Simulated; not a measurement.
# Charge states of V_O(1) in HfO₂

An O vacancy (V_O(1)) in HfO₂ (P2₁/c), in a supercell of 96 atoms. The total energies were computed with HSE06, at geometries from r²SCAN. The number in brackets tells inequivalent sites apart, in the order of the run's input. Formation energies are given with chemical potentials of the pure elements. For O this is the O-rich limit, where the defect costs the most; under Hf-rich conditions every energy is 5.45 eV lower. The solid line is the lowest formation energy, dotted lines continue each charge state, and the slope is the charge.

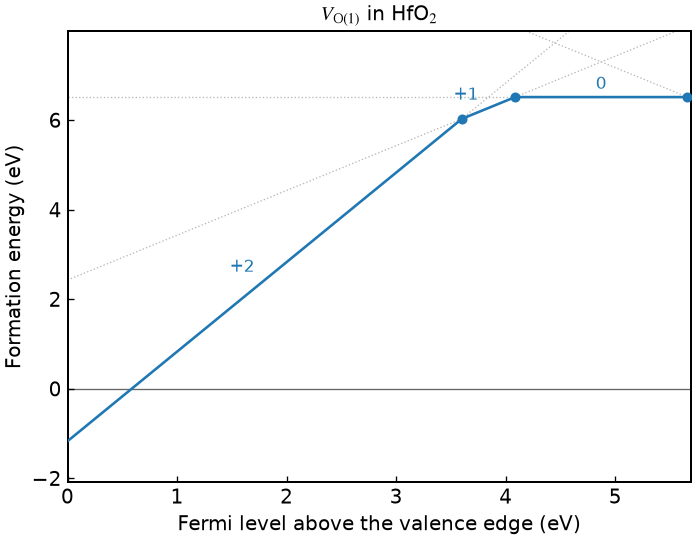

**Which charge state is the lowest with the Fermi level 4.6 eV above the valence edge, and what does the defect cost there?** 0, at 6.51 eV.

**Where is the level ε(+1/0)?** 4.09 eV above the valence edge, which is 1.61 eV below the conduction edge.

**Does it act as a donor or an acceptor when the Fermi level is in the middle of the gap?** As a donor: it is positively charged.

Levels within about 0.2 eV of a band edge can't be told from shallow ones in a cell of 96 atoms. Where a line runs below zero the crystal would take up the defect until the Fermi level has moved. Charge states from +2 to −1 were run. Charged states carry corrections for the periodic images and the potential's zero, of up to 0.26 eV. The gap is 5.69 eV in HSE06.

Wall times in the study that this comes from, which may hold more runs than are used here, on shared hosts:

| run | level | formula | atoms | charge | k-mesh | cutoff | hardware | wall time |
| --- | --- | --- | --- | --- | --- | --- | --- | --- |
| SCF and fields at the nuclei | HSE06, spin-polarised | Hf32O63 | 95 | -1 | 1×1×1 | 420 eV | 1 × NVIDIA GB200 with 32 threads of Arm Neoverse V2 | 24 s |
| SCF | HSE06 | Hf32O63 | 95 | 0 | 1×1×1 | 420 eV | 1 × NVIDIA GB200 with 32 threads of Arm Neoverse V2 | 9.7 s |
| SCF and fields at the nuclei | HSE06, spin-polarised | Hf32O63 | 95 | +1 | 1×1×1 | 420 eV | 1 × NVIDIA GB200 with 32 threads of Arm Neoverse V2 | 24 s |
| SCF | HSE06 | Hf32O63 | 95 | +2 | 1×1×1 | 420 eV | 1 × NVIDIA GB200 with 32 threads of Arm Neoverse V2 | 10 s |
| SCF and bands | HSE06 | HfO2 | 12 | 0 | 2×2×2 | 420 eV | 1 × NVIDIA GB200 with 32 threads of Arm Neoverse V2 | 1.9 min |
| place-levels (post-processing) | HSE06 | Hf32O63 | 95 | 0 | – | – | 32 threads of Arm Neoverse V2 | 0.25 s |

Each time is that of one step. Some steps read the files of earlier runs, which need not all be listed here.
